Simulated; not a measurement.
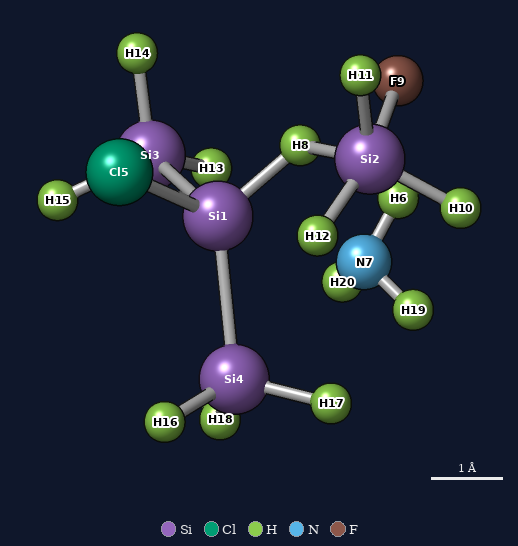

Figure 1. The starting structure (ball-and-stick view, seen at a tilt; atoms are numbered from 1 in the order of the input).

## Run report: Si$_{4}$NH$_{13}$ClF, geometry relaxation (part 1 of 3)

- system: Si$_{4}$NH$_{13}$ClF
- method: RKS PBE0-D4/def2-TZVP

The geometry is a transition state displaced along its imaginary mode. The reaction was set up to form Si1–N7, H6–F9 and Si2–H8 and to break Si1–Si2, H6–N7 and H8–F9 (atoms counted from 1 in the order of the input); sticks are drawn by distance alone. Figures and captions count atoms from 1; the log counts them from 0 in places.

**Log**
```
Functional definition: PBE0
  name "PBE0"
  cite "Adamo & Barone, J. Chem. Phys. 110, 6158 (1999) doi:10.1063/1.478522"
  cite "Perdew, Burke & Ernzerhof, Phys. Rev. Lett. 77, 3865 (1996) doi:10.1103/PhysRevLett.77.3865"
  parent pbe
  parameter a = 0.25
  parameter kappa = 0.804
  parameter beta = 0.06672455060314922
  exchange = (1 - a)*pbe_x(kappa = kappa, mu = beta*pi^2/3) + a*exact_x
  correlation = pbe_c(beta = beta)
2223 factors; their error is unknown
mean field evaluation 1: about -48427.0879 eV, gradient 6.1e1 eV
mean field evaluation 2: about -48416.6652 eV, gradient 9.5e1 eV
mean field evaluation 4: about -48433.6166 eV, gradient 6.2e0 eV
mean field evaluation 8: about -48433.6799 eV, gradient 7.2e-2 eV
mean field evaluation 16: about -48433.8572 eV, gradient 8.1e-5 eV
mean field -48433.85721851 eV, -1779.9114231328 hartree, gradient 2.0e-5 eV, S^2 0.000000; 0 other end points of the search recorded, 0 dependent functions left out
the calculation of the forces begins
reference -48433.85726516 eV, -1779.9114248471 hartree; 51, 51 occupied and 274, 274 virtual orbitals, 2223 factors
relax step   1: F+E_penalty+E_count = -48434.44101283 eV  Δ(F+E_penalty+E_count) = +0.000e0 eV  max|allowed force component| = 1.665e0 eV/Å  Δτ_max = 0.0000 Å  (29 SCF iters, accepted)
these checks for a lower state are left out or cut short: starts, cluster_reference, orbital_swaps, neighbouring_geometries, increment
2223 factors; their error is unknown
mean field -48434.21978652 eV, -1779.9247472613 hartree, gradient 1.3e-5 eV, S^2 0.000000; 0 other end points of the search recorded, 0 dependent functions left out
[... from here on the field's lines of each further geometry are left out, up to the last ...]
relax step   2: F+E_penalty+E_count = -48434.80359238 eV  Δ(F+E_penalty+E_count) = -3.626e-1 eV  max|allowed force component| = 1.251e0 eV/Å  Δτ_max = 0.1901 Å  (31 SCF iters, accepted)
relax step   3: F+E_penalty+E_count = -48435.18479390 eV  Δ(F+E_penalty+E_count) = -3.812e-1 eV  max|allowed force component| = 8.987e-1 eV/Å  Δτ_max = 0.1943 Å  (31 SCF iters, accepted)
relax step   4: F+E_penalty+E_count = -48435.51059688 eV  Δ(F+E_penalty+E_count) = -3.258e-1 eV  max|allowed force component| = 1.096e0 eV/Å  Δτ_max = 0.1924 Å  (31 SCF iters, accepted)
relax step   5: F+E_penalty+E_count = -48435.80631505 eV  Δ(F+E_penalty+E_count) = -2.957e-1 eV  max|allowed force component| = 8.092e-1 eV/Å  Δτ_max = 0.1918 Å  (30 SCF iters, accepted)
relax step   6: F+E_penalty+E_count = -48436.05358221 eV  Δ(F+E_penalty+E_count) = -2.473e-1 eV  max|allowed force component| = 3.881e-1 eV/Å  Δτ_max = 0.1960 Å  (30 SCF iters, accepted)
relax step   7: F+E_penalty+E_count = -48436.17232241 eV  Δ(F+E_penalty+E_count) = -1.187e-1 eV  max|allowed force component| = 2.225e-1 eV/Å  Δτ_max = 0.1998 Å  (31 SCF iters, accepted)
relax step   8: F+E_penalty+E_count = -48436.24820622 eV  Δ(F+E_penalty+E_count) = -7.588e-2 eV  max|allowed force component| = 1.895e-1 eV/Å  Δτ_max = 0.1998 Å  (30 SCF iters, accepted)
relax step   9: F+E_penalty+E_count = -48436.29937725 eV  Δ(F+E_penalty+E_count) = -5.117e-2 eV  max|allowed force component| = 2.991e-1 eV/Å  Δτ_max = 0.1957 Å  (29 SCF iters, accepted)
relax step  10: F+E_penalty+E_count = -48436.32398831 eV  Δ(F+E_penalty+E_count) = -2.461e-2 eV  max|allowed force component| = 3.213e-1 eV/Å  Δτ_max = 0.1940 Å  (29 SCF iters, accepted)
relax step  11: F+E_penalty+E_count = -48436.34500719 eV  Δ(F+E_penalty+E_count) = -2.102e-2 eV  max|allowed force component| = 2.518e-1 eV/Å  Δτ_max = 0.1692 Å  (29 SCF iters, accepted)
relax step  12: F+E_penalty+E_count = -48436.35343967 eV  Δ(F+E_penalty+E_count) = -8.432e-3 eV  max|allowed force component| = 1.985e-1 eV/Å  Δτ_max = 0.0761 Å  (30 SCF iters, accepted)
relax step  13: F+E_penalty+E_count = -48436.35891269 eV  Δ(F+E_penalty+E_count) = -5.473e-3 eV  max|allowed force component| = 2.003e-1 eV/Å  Δτ_max = 0.0845 Å  (31 SCF iters, accepted)
relax step  14: F+E_penalty+E_count = -48436.36272548 eV  Δ(F+E_penalty+E_count) = -3.813e-3 eV  max|allowed force component| = 2.230e-1 eV/Å  Δτ_max = 0.0714 Å  (31 SCF iters, accepted)
relax step  15: F+E_penalty+E_count = -48436.36806758 eV  Δ(F+E_penalty+E_count) = -5.342e-3 eV  max|allowed force component| = 5.696e-2 eV/Å  Δτ_max = 0.1057 Å  (29 SCF iters, accepted)
relax step  16: F+E_penalty+E_count = -48436.36746321 eV  Δ(F+E_penalty+E_count) = +6.044e-4 eV  max|allowed force component| = 1.955e-1 eV/Å  Δτ_max = 0.0926 Å  (31 SCF iters, rejected (line search))
relax step  17: F+E_penalty+E_count = -48436.37133803 eV  Δ(F+E_penalty+E_count) = -3.270e-3 eV  max|allowed force component| = 3.413e-2 eV/Å  Δτ_max = 0.0441 Å  (31 SCF iters, accepted)
relax step  18: F+E_penalty+E_count = -48436.37365817 eV  Δ(F+E_penalty+E_count) = -2.320e-3 eV  max|allowed force component| = 1.558e-1 eV/Å  Δτ_max = 0.0975 Å  (31 SCF iters, accepted)
relax step  19: F+E_penalty+E_count = -48436.37500743 eV  Δ(F+E_penalty+E_count) = -1.349e-3 eV  max|allowed force component| = 3.101e-1 eV/Å  Δτ_max = 0.0879 Å  (31 SCF iters, accepted)
relax step  20: F+E_penalty+E_count = -48436.38234301 eV  Δ(F+E_penalty+E_count) = -7.336e-3 eV  max|allowed force component| = 2.172e-1 eV/Å  Δτ_max = 0.2000 Å  (31 SCF iters, accepted)
relax step  21: F+E_penalty+E_count = -48436.39567072 eV  Δ(F+E_penalty+E_count) = -1.333e-2 eV  max|allowed force component| = 9.449e-2 eV/Å  Δτ_max = 0.1859 Å  (29 SCF iters, accepted)
relax step  22: F+E_penalty+E_count = -48436.39709682 eV  Δ(F+E_penalty+E_count) = -1.426e-3 eV  max|allowed force component| = 3.195e-1 eV/Å  Δτ_max = 0.0788 Å  (30 SCF iters, accepted)
relax step  23: F+E_penalty+E_count = -48436.40136820 eV  Δ(F+E_penalty+E_count) = -4.271e-3 eV  max|allowed force component| = 1.296e-1 eV/Å  Δτ_max = 0.0286 Å  (32 SCF iters, accepted)
relax step  24: F+E_penalty+E_count = -48436.40412288 eV  Δ(F+E_penalty+E_count) = -2.755e-3 eV  max|allowed force component| = 1.035e-1 eV/Å  Δτ_max = 0.0623 Å  (31 SCF iters, accepted)
relax step  25: F+E_penalty+E_count = -48436.40511181 eV  Δ(F+E_penalty+E_count) = -9.889e-4 eV  max|allowed force component| = 2.369e-1 eV/Å  Δτ_max = 0.0887 Å  (30 SCF iters, accepted)
relax step  26: F+E_penalty+E_count = -48436.40815542 eV  Δ(F+E_penalty+E_count) = -3.044e-3 eV  max|allowed force component| = 9.566e-2 eV/Å  Δτ_max = 0.0189 Å  (31 SCF iters, accepted)
relax step  27: F+E_penalty+E_count = -48436.40953601 eV  Δ(F+E_penalty+E_count) = -1.381e-3 eV  max|allowed force component| = 5.626e-2 eV/Å  Δτ_max = 0.0488 Å  (30 SCF iters, accepted)
relax step  28: F+E_penalty+E_count = -48436.41027682 eV  Δ(F+E_penalty+E_count) = -7.408e-4 eV  max|allowed force component| = 7.007e-2 eV/Å  Δτ_max = 0.0749 Å  (30 SCF iters, accepted)
relax step  29: F+E_penalty+E_count = -48436.41086916 eV  Δ(F+E_penalty+E_count) = -5.923e-4 eV  max|allowed force component| = 6.342e-2 eV/Å  Δτ_max = 0.0246 Å  (32 SCF iters, accepted)
relax step  30: F+E_penalty+E_count = -48436.41145773 eV  Δ(F+E_penalty+E_count) = -5.886e-4 eV  max|allowed force component| = 3.496e-2 eV/Å  Δτ_max = 0.0179 Å  (32 SCF iters, accepted)
relax step  31: F+E_penalty+E_count = -48436.41194069 eV  Δ(F+E_penalty+E_count) = -4.830e-4 eV  max|allowed force component| = 3.048e-2 eV/Å  Δτ_max = 0.0339 Å  (32 SCF iters, accepted)
relax step  32: F+E_penalty+E_count = -48436.41224330 eV  Δ(F+E_penalty+E_count) = -3.026e-4 eV  max|allowed force component| = 3.144e-2 eV/Å  Δτ_max = 0.0442 Å  (31 SCF iters, accepted)
relax step  33: F+E_penalty+E_count = -48436.41240790 eV  Δ(F+E_penalty+E_count) = -1.646e-4 eV  max|allowed force component| = 2.595e-2 eV/Å  Δτ_max = 0.0253 Å  (32 SCF iters, accepted)
relax step  34: F+E_penalty+E_count = -48436.41254300 eV  Δ(F+E_penalty+E_count) = -1.351e-4 eV  max|allowed force component| = 1.826e-2 eV/Å  Δτ_max = 0.0250 Å  (31 SCF iters, accepted)
relax step  35: F+E_penalty+E_count = -48436.41261396 eV  Δ(F+E_penalty+E_count) = -7.096e-5 eV  max|allowed force component| = 1.781e-2 eV/Å  Δτ_max = 0.0147 Å  (31 SCF iters, accepted)
relax step  36: F+E_penalty+E_count = -48436.41266504 eV  Δ(F+E_penalty+E_count) = -5.107e-5 eV  max|allowed force component| = 1.542e-2 eV/Å  Δτ_max = 0.0083 Å  (33 SCF iters, accepted)
relax step  37: F+E_penalty+E_count = -48436.41270237 eV  Δ(F+E_penalty+E_count) = -3.733e-5 eV  max|allowed force component| = 9.053e-3 eV/Å  Δτ_max = 0.0115 Å  (31 SCF iters, accepted)
relax step  38: F+E_penalty+E_count = -48436.41273181 eV  Δ(F+E_penalty+E_count) = -2.944e-5 eV  max|allowed force component| = 1.146e-2 eV/Å  Δτ_max = 0.0093 Å  (33 SCF iters, accepted)
relax step  39: F+E_penalty+E_count = -48436.41275388 eV  Δ(F+E_penalty+E_count) = -2.208e-5 eV  max|allowed force component| = 1.280e-2 eV/Å  Δτ_max = 0.0093 Å  (24 SCF iters, accepted)
relax step  40: F+E_penalty+E_count = -48436.41277056 eV  Δ(F+E_penalty+E_count) = -1.667e-5 eV  max|allowed force component| = 1.374e-2 eV/Å  Δτ_max = 0.0111 Å  (25 SCF iters, accepted)
relax step  41: F+E_penalty+E_count = -48436.41278128 eV  Δ(F+E_penalty+E_count) = -1.073e-5 eV  max|allowed force component| = 1.032e-2 eV/Å  Δτ_max = 0.0038 Å  (23 SCF iters, accepted)
relax step  42: F+E_penalty+E_count = -48436.41279208 eV  Δ(F+E_penalty+E_count) = -1.079e-5 eV  max|allowed force component| = 4.811e-3 eV/Å  Δτ_max = 0.0060 Å  (24 SCF iters, accepted)
the calculation of the forces begins
reference -48435.88602458 eV, -1779.9859803806 hartree; 51, 51 occupied and 274, 274 virtual orbitals, 2223 factors
relax step  43: F+E_penalty+E_count = -48436.41279595 eV  Δ(F+E_penalty+E_count) = -3.869e-6 eV  max|allowed force component| = 2.935e-3 eV/Å  Δτ_max = 0.0053 Å  (23 SCF iters, accepted)
2223 factors; their error is unknown
mean field evaluation 320: about -48435.8860 eV, gradient 1.7e-2 eV
```

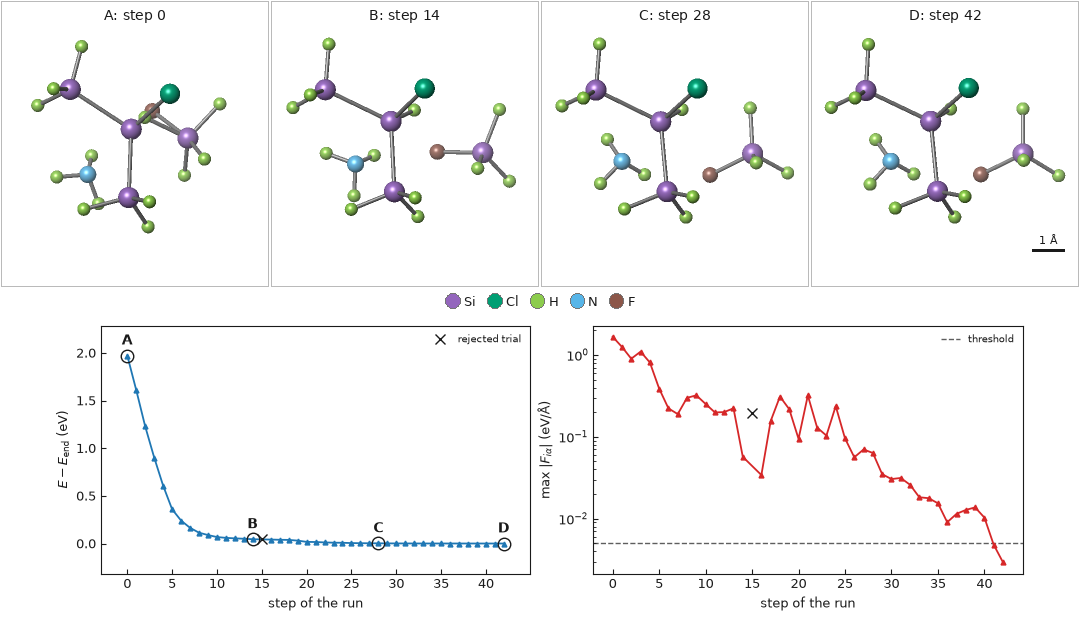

Figure 2. Frames of the relaxation (ball-and-stick view, seen at a tilt) above the curves, on which the letters mark them (the first geometry is step 0 here and step 1 in the log).

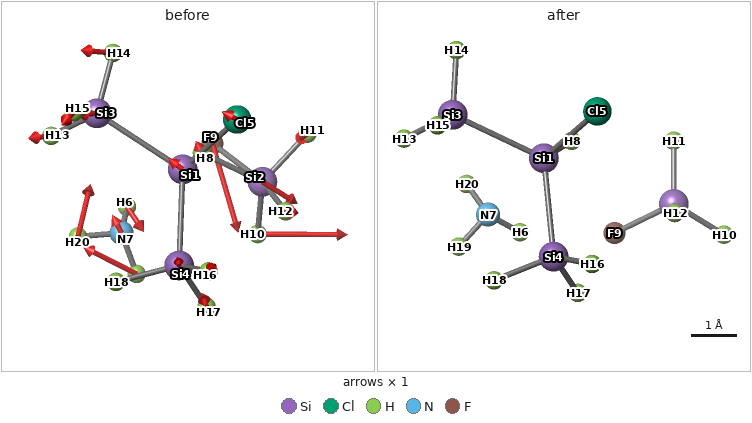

Figure 3. Before (left) and after (right) the relaxation, at one scale (ball-and-stick view, seen at a tilt). The red arrows give the displacements, at true length. The largest move after the best rigid fit is that of F9, 2.12 Å. Largest moves by element: F 2.12 Å, H 2.06 Å, Si 1.06 Å, N 0.47 Å, Cl 0.43 Å. Among the contacts that change: Si2–H8 1.613 → 2.962 Å, Si2–F9 1.810 → 1.611 Å, Si1–H8 1.547 → 1.483 Å, Si2–H11 1.510 → 1.480 Å. Bonds break: Si2–H8 (1.61 → 2.96 Å). Among the angles that change: F9–Si2–H12 159.1° → 108.6°, F9–Si2–H10 88.3° → 106.9°, F9–Si2–H11 89.7° → 108.0°. Over 42 geometry steps the energy falls by 1.972 eV. The largest force component goes from 1.7 to 0.0029 eV/Å. The line search rejected the trial step at point 15 (counted from 0) and went back. (Atoms are counted from 1 in the order of the input.)

```
mean field -48435.88597451 eV, -1779.9859785407 hartree, gradient 1.3e-5 eV, S^2 0.000000; 1 other end points of the search recorded, 0 dependent functions left out
the calculation of the forces begins
reference -48435.88602458 eV, -1779.9859803806 hartree; 51, 51 occupied and 274, 274 virtual orbitals, 2223 factors
Total energy: -48436.41284601 eV, -1780.0053407111 hartree
Atom 0 at    -0.634508    -0.217325     0.865791 Å, force    -0.000169    -0.000659    -0.000911 eV/Å
Atom 1 at     3.252128    -0.556453     0.143455 Å, force     0.001217    -0.000516     0.000317 eV/Å
Atom 2 at    -2.558223     1.033917     1.300176 Å, force    -0.000183    -0.000775     0.000842 eV/Å
Atom 3 at    -0.734942    -1.629495    -0.989624 Å, force    -0.000656    -0.000388    -0.000623 eV/Å
Atom 4 at    -0.670184    -1.535552     2.534014 Å, force    -0.000420    -0.000272     0.000529 eV/Å
Atom 5 at     0.646422     1.255544    -1.445548 Å, force    -0.001614     0.000460    -0.000237 eV/Å
Atom 6 at    -0.307960     1.409272    -1.137750 Å, force     0.001486    -0.000813     0.001607 eV/Å
Atom 7 at     0.649784     0.487808     1.097664 Å, force    -0.000159     0.001082    -0.000313 eV/Å
Atom 8 at     2.649964     0.414350    -0.993137 Å, force     0.000892    -0.001763     0.002026 eV/Å
Atom 9 at     4.579050    -1.009679    -0.336216 Å, force    -0.002935     0.001165     0.000733 eV/Å
Atom 10 at     3.379508     0.226269     1.392680 Å, force    -0.000405    -0.000856    -0.002248 eV/Å
Atom 11 at     2.334845    -1.704491     0.316241 Å, force     0.001080     0.002033    -0.000759 eV/Å
Atom 12 at    -2.821781     2.088700     0.280064 Å, force     0.000099     0.000111    -0.000619 eV/Å
Atom 13 at    -2.440412     1.692437     2.629137 Å, force    -0.000049     0.000584     0.000596 eV/Å
Atom 14 at    -3.726284     0.113510     1.327621 Å, force     0.000628     0.000266     0.000044 eV/Å
Atom 15 at    -0.828008    -3.062546    -0.606745 Å, force     0.000206     0.000971    -0.000073 eV/Å
Atom 16 at     0.453241    -1.446441    -1.869563 Å, force     0.000266    -0.000267    -0.000212 eV/Å
Atom 17 at    -1.939207    -1.273717    -1.794004 Å, force     0.000232    -0.000321     0.000005 eV/Å
Atom 18 at    -0.916328     1.363561    -1.946679 Å, force     0.000532     0.000293    -0.000013 eV/Å
Atom 19 at    -0.367108     2.350231    -0.767579 Å, force    -0.000045    -0.000338    -0.000692 eV/Å
Dipole moment:     0.298969     0.509927    -0.571999 e Å
```

**Trajectory as extended XYZ (Å, eV, eV/Å), 24 of the 43 frames kept, from step=1 to step=43**
```
20
Properties=species:S:1:pos:R:3:forces:R:3 step=1 energy=-48434.44101
Si   -0.3634   -0.4794    0.7280   -0.7242  -0.3759   0.0452
Si    2.3033   -0.2763    0.5022    1.6653   1.1617   0.3013
Si   -1.9408    1.1138    1.3518   -0.0195   0.1166  -0.0461
Si   -0.8448   -1.8477   -1.1014    0.1267   0.1119  -0.0921
Cl   -0.3315   -1.6744    2.4512    0.0959   0.0738  -0.0967
H     0.5385    1.8800   -1.1103   -0.3599  -0.3793  -0.1665
N    -0.0682    1.1399   -1.4883    0.6346   0.0876  -0.0301
H     0.8892    0.4211    0.8419   -1.1980  -0.4014   0.1709
F     2.1373    1.5164    0.6905    0.3613  -0.7711  -0.2542
H     2.8742   -0.0376   -0.8481    0.0933  -0.2781  -0.0432
H     3.1399   -0.3241    1.7582   -0.1943  -0.2543  -0.4592
H     1.8875   -1.7583    0.3625   -0.2421   0.6004   0.1178
H    -2.0776    2.1931    0.3421   -0.0755   0.0371  -0.0440
H    -1.4747    1.7101    2.6192    0.0201   0.0716   0.1630
H    -3.2552    0.4583    1.5659   -0.0327  -0.0321  -0.0265
H    -1.2105   -3.2304   -0.6979    0.0327   0.0379   0.0751
H     0.3149   -1.8857   -2.0263    0.0359  -0.0350  -0.0151
H    -1.9906   -1.2361   -1.8279   -0.0343   0.0052   0.0384
H     0.4090    0.7621   -2.3116   -0.1977   0.1522   0.3438
H    -0.9363    1.5550   -1.8016    0.0123   0.0710   0.0182
20
Properties=species:S:1:pos:R:3:forces:R:3 step=3 energy=-48435.18479
Si   -0.5462   -0.5038    0.7311    0.3582   0.6970   0.1675
Si    2.4991   -0.1476    0.4247    0.6381   0.2341  -0.6676
Si   -2.0877    1.1534    1.3613   -0.1460  -0.1930  -0.0534
Si   -0.8543   -1.8507   -1.1359   -0.1457  -0.0690   0.1604
Cl   -0.3848   -1.6891    2.4399   -0.0860  -0.1086   0.0325
H     0.6069    1.6921   -0.8653   -0.2179  -0.0494  -0.1984
N    -0.0446    1.0833   -1.3649   -0.3484   0.5606  -0.1081
H     0.7782    0.2547    0.8356   -0.8987  -0.1633   0.2762
F     2.2652    1.5219    0.4569   -0.0407  -0.8443   0.0495
H     3.1277   -0.1503   -0.9375    0.0978  -0.0350   0.2130
H     3.3647   -0.3327    1.6013    0.1272   0.1085   0.1151
H     1.8171   -1.5013    0.3606    0.1130   0.1996  -0.0111
H    -2.2545    2.2215    0.3353    0.0439  -0.0205   0.0291
H    -1.6222    1.7578    2.6401   -0.0091  -0.0221  -0.0650
H    -3.4105    0.5036    1.5697   -0.0186   0.0598   0.0408
H    -1.1902   -3.2232   -0.6703    0.0047  -0.0116  -0.0937
H     0.3221   -1.9009   -2.0417    0.0011   0.0547   0.0399
H    -2.0260   -1.2706   -1.8499    0.0428  -0.0494  -0.0607
H     0.4559    0.7236   -2.1676    0.0479  -0.0456  -0.1005
H    -0.8157    1.6583   -1.7235    0.4364  -0.3026   0.2344
```

Cost: the PBE0-D4/def2-TZVP run behind this (20 atoms in its input) took 75 s on one NVIDIA H100 GPU, with 4 threads of AMD EPYC 7R13. Launch command: `dft run in.yaml --threads 4 --pin off --events-out ev --progress --plain --max-ram 46080MiB --backend cuda --devices 0, --max-vram 37GiB`. The host and GPU were shared, so the time is rough. The program was a development build.
